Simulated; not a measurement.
# Ca_B-H in BP (F-43m), charge 0, part 2 of 2

One charge state (0) of a complex in BP (F-43m), run in a cell of 64 host atoms with 1 Ca put on a site of the host and 1 H added.

Plane-wave PAW DFT, r2SCAN; relaxation and single points of a defect supercell.

So far. Step 2 (Relaxing the atoms, r2SCAN): Neighbours of the added atoms: H65: P8 1.38, P5 2.00, P7 2.00 Å.

## (3) Single point on the relaxed structure

Level of this step: plane-wave PAW DFT, r2SCAN; single point of a neutral defect supercell on the structure relaxed with r2SCAN.

The relaxed structure is kept and the sampling changed to a 2×2×2 shifted mesh. This run also reports how far each state near the gap is spread.

The sampling is now a 2×2×2 shifted mesh.

File q0.point/input.yaml:

```yaml
crystal:
  checkpoint: "../q0.relax_smeared.run"
  host: checkpoint
basis:
  ecutwfc: 500
  xc_grid: 2
hamiltonian:
  xc: r2scan
kpoints:
  mp_grid: { grid: [2, 2, 2], shift: [0.5, 0.5, 0.5] }
scf:
  occupations: { method: fermi_dirac, width: 0.01 }
  max_iter: 60
output:
  forces: true
  eigenvalues: true
  charged_corrections:
    epsilon: 9.3
    static_epsilon: 9.45
    defect_position: [0.5, 0.5, 0.5]
  eigenstates: { localisation: true }
  populations: true
  band_densities: [{ bands: [v1, v1] }, { bands: [c1, c1] }]
  write_density: true
  write_potential: true
  volumetric_format: npy
checkpoint:
  read: "../q0.relax_smeared.run"
  write: "../q0.point.run"
  compress: false
  write_wavefunctions: false
  write_every: 100000
```

Run with:

```console
$ dft run input.yaml --threads 4 --pin off --max-ram 7536MiB --backend cpu --events-out ev --progress --plain --runs-dir out
```

Numbers of over 12 decimals in the logs are rounded to 6 here.

Log:

```text
[...]
crystal.checkpoint: the structure is that of <dir>, a `relax` run, at its step 13: its result, under r2scan at a charge of 0 e; 65 atoms read, 0 with a starting moment; crystal.structure_sha256 for this input is
[...]
Crystal: 65 atoms, lattice volume = 746.836 Å³
Basis set: ecut = 500 eV, 18949 PW (Γ), exchange–correlation on 144×144×144 points (8 copies of the dense FFT grid, shifted against one another)
Bands: 197, of which v1, the nominal top of the filled ones, is band 132 counted from 1 (131 counted from 0)
Symmetry: 1 space group operations
[...]
k-points: 4 of 8 (time reversal used)
[...]
SCF iter   7: F=-31008.047280 eV  HF=-31008.047280 eV  |F-HF|=5.40e-9  |Δ(HF+E_count)|=   6.47e-9  Δρ=7.23e-7  dr2=9.89e-9  dr2_τ=5.25e-10  ethr=3.79e-11  ⟨swp⟩=12.8  Hψ=5194  notcnv=0
SCF 1 converged in 7 iterations: F = -31008.047280 eV  dr2 = 9.89e-9
[...]
SCF converged after 7 iterations
Free energy (F): -31008.047280 eV
[...]
Internal energy: -31008.047280 eV  (E = F + TS)
E sigma→0 (E₀):  -31008.047280 eV
Fermi energy:    10.476760 eV
[...]
--- Forces (eV/Å), atoms counted from 1 ---
  atom   1  B     -0.02026054    -0.02092703     0.01686831
  atom   2  B     -0.04153452     0.03917112    -0.06115202
  [... 5 atoms left out ...]
  atom   8  P      0.06224963     0.06178668    -0.00032747
  [... 18 atoms left out ...]
  atom  27  B     -0.01806652    -0.00391216    -0.05066792
  atom  28  B     -0.03820565     0.03370186    -0.04080418
  [... 2 atoms left out ...]
  atom  31  P      0.17573611    -0.13824302     0.03751957
  [... 14 atoms left out ...]
  atom  46  P     -0.17633990    -0.17507943    -0.13043106
  [... 3 atoms left out ...]
  atom  50  B      0.03388263    -0.03994630    -0.04017417
  atom  51  B     -0.00488817    -0.01835480    -0.05161337
  [... 1 atom left out ...]
  atom  53  P     -0.13527080     0.17697165     0.03435192
  [... 3 atoms left out ...]
  atom  57  Ca    -0.06927665    -0.07421579     0.30139682
  [... 2 atoms left out ...]
  atom  60  B      0.01430897    -0.04256252    -0.01032803
  [... 5 atoms left out ...]
  max |Σ_I F_I| component: 1.63e-3 eV/Å
--- Band table (eV) ---
[...]
[... further k-points left out ...]
--- Löwdin populations: 65 sites ---
  site symbol       q [e]
     0      B      3.6893
     1      B      3.6846
  [... 5 atoms left out ...]
     7      P      4.3687
  [... 18 atoms left out ...]
    26      B      3.7070
    27      B      3.6912
  [... 2 atoms left out ...]
    30      P      4.8035
  [... 14 atoms left out ...]
    45      P      4.7302
  [... 3 atoms left out ...]
    49      B      3.6909
    50      B      3.7066
  [... 1 atom left out ...]
    52      P      4.8035
  [... 3 atoms left out ...]
    56     Ca      8.2673
  [... 2 atoms left out ...]
    59      B      3.6873
  [... 5 atoms left out ...]
  spilling = 0.009893 (of n_electrons = 264.000000)
--- Band densities, each state counted as filled ---
  window                                       electrons  max residual (eV)  cut levels
  bands: [v1, v1]                               2.000000             2.3e-9           0
  bands: [c1, c1]                               2.000000             1.2e-4           0
```

Elapsed: 75 s, on 4 threads of Arm Neoverse V1, shared host; peak memory 3.7 GiB.

The column dr2 measures how far the density is from self-consistency, as an energy; F and HF (Harris–Foulkes) agree once it is small.

Under r2SCAN at a 2×2×2 shifted mesh the largest force component on this structure is 0.30 eV/Å, so it isn't at rest in these settings.

From eigenstates.tsv, first k-point; energies on the run's zero. The participation number counts the atoms that a state is spread over, of 65; bands count from 0.

```csv
spin,band,energy (eV),occupation,participation,largest share on,share
both,126,8.272,2.00,53.3,B9,0.03
both,127,8.457,2.00,22.3,P53,0.12
both,128,8.721,2.00,52.1,P31,0.04
both,129,8.854,2.00,57.3,P46,0.05
both,130,9.641,2.00,12.6,P53,0.17
both,131,9.808,2.00,10.5,P46,0.28
both,132,11.227,0.00,40.8,P8,0.08
both,133,11.307,0.00,59.7,P6,0.03
both,134,11.318,0.00,31.2,P8,0.11
both,135,11.736,0.00,59.8,Ca57,0.04
both,136,11.942,0.00,61.8,P46,0.03
```

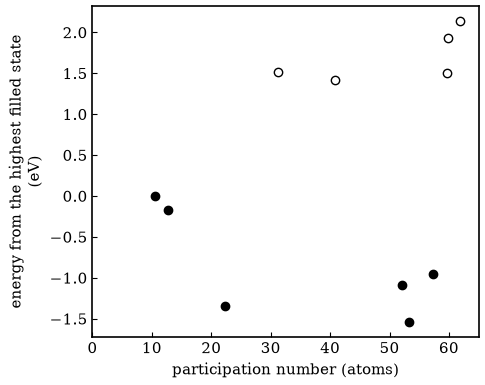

States next to the filling edge at the first k-point: energy against spread. Filled marks are occupied, open marks empty.

Under r2SCAN at the first k-point of a 2×2×2 shifted mesh, the highest filled state is spread over 10 of 65 atoms, and the lowest empty one, 1.42 eV above it, is spread over 41 of 65 atoms.

Löwdin populations of the atoms near the centre, and their excess over far atoms of the same element, which can also hold differences between inequivalent host sites (the log counts sites from 0):

```csv
atom,distance from the centre (Å),electrons,excess
Ca57,0.68,8.267,-
P53,2.12,4.803,0.585
P31,2.13,4.804,0.585
P8,2.73,4.369,0.151
P46,2.79,4.730,0.512
B50,3.25,3.691,-0.014
B51,3.25,3.707,0.001
B60,3.25,3.687,-0.018
```

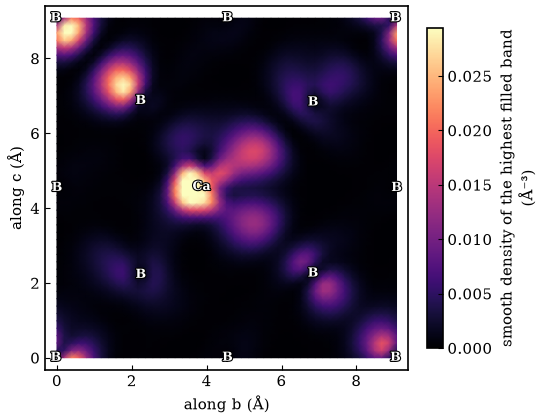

Smooth density of the highest filled band in the bc plane at fractional x = 0.500, through the centre, with atoms of B and Ca within 0.45 Å of it.

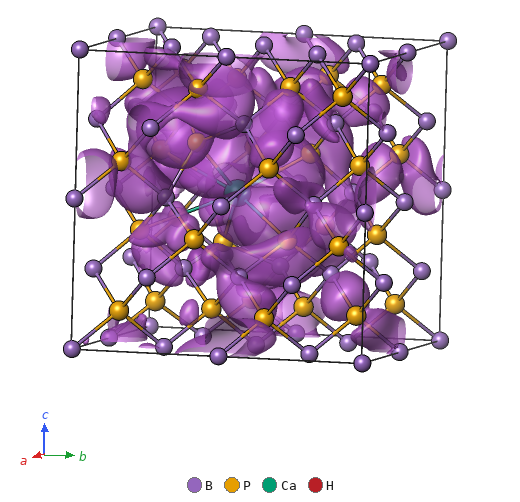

Surface of smooth density of the highest filled band = 0.0038 Å⁻³, which holds about 70 % of the integral of its size. Bonds to atoms that aren't drawn are left out.

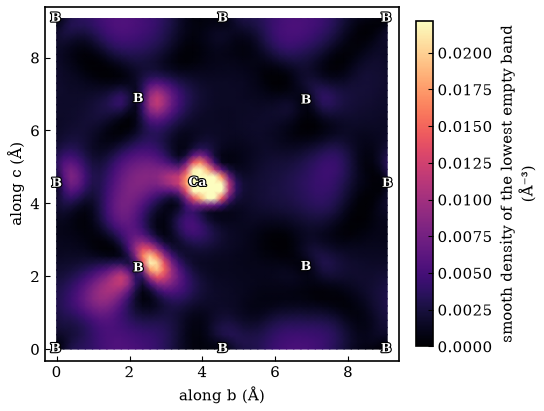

Smooth density of the lowest empty band in the bc plane at fractional x = 0.500, through the centre, with atoms of B and Ca within 0.45 Å of it.

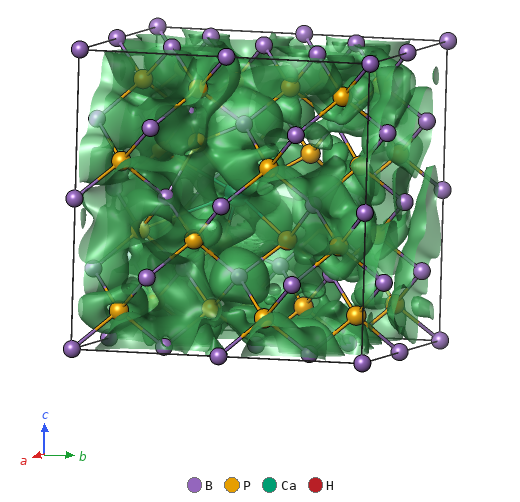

Surface of smooth density of the lowest empty band = 0.0022 Å⁻³, which holds about 70 % of the integral of its size. Bonds to atoms that aren't drawn are left out.

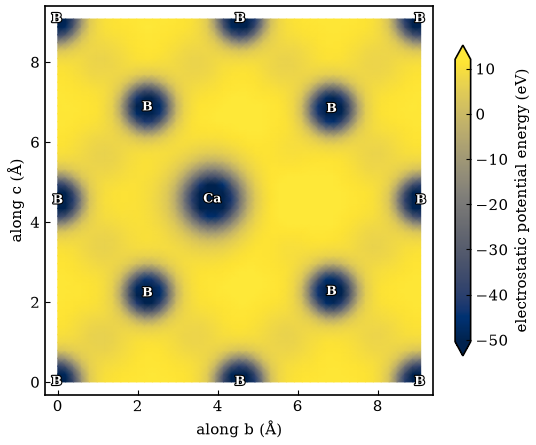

Electrostatic potential energy in the bc plane at fractional x = 0.500, through the centre, with atoms of B and Ca within 0.45 Å of it. With pseudopotentials it is smooth inside the atoms' cores, unlike the true potential.

From the caveats of place-levels on the r2SCAN run of this state at a 2×2×2 shifted mesh, each cut to its opening words:

- charge 0: its displacements don't fall off away from the defect: farther atoms stand 0.036 Å off the host's places

## (4) Results

| Property | Result |
| --- | --- |
| charge | 0 |
| total moment | none, the run has no spin polarisation |
| energy gained in the first finished relaxation of this state as set up | 14.62 eV, from the start as set up |
| largest displacement from the places given at the start | 0.83 Å |
| atoms nearest to the centre | Ca 0.68, P 2.12, P 2.13, P 2.73, P 2.79, B 3.25, B 3.25, B 3.25, B 3.25, B 3.26, B 3.26, B 3.26, B 3.26, B 3.27 Å |
| highest filled state at the first k-point | spread over 10 of 65 atoms |
| lowest empty state at the first k-point | 1.42 eV above it, spread over 41 of 65 atoms |

What this shows: At charge 0 the cell relaxes by 14.62 eV from its start (a figure that depends in part on that start) in its first finished relaxation; after the last one (r2SCAN) atoms stand up to 0.83 Å from the places given at the start; at the first k-point the highest filled state is spread over 10 of 65 atoms and the lowest empty one lies 1.42 eV above it. place-levels (r2SCAN) holds charge 0 at 0 μB. The energy fell by 14.624 eV from the randomly displaced start; against the sites as typed, P46 ends farthest off, by 0.83 Å, once the mean shift is taken out. Limits: r2SCAN makes the gap too small and tends to spread out bound carriers; force components of up to 0.30 eV/Å remain in a run at the final settings.

[Logs are printed without paths, hosts, clocks, repeated set-up lines and the standing remarks that a program may print on its own settings, such as how far it seeks lower states.]

[Hosts, paths, dates, database ids (printed as entryN), source tags and the programs' standing remarks are cut or masked in the printed files.]

[A defect's name tells the site on which it was built; relaxed atoms can leave that site.]

[For some hosts the program warned that the k-mesh of the response run may be too coarse for force constants and the static dielectric constant; such warnings are not shown here.]
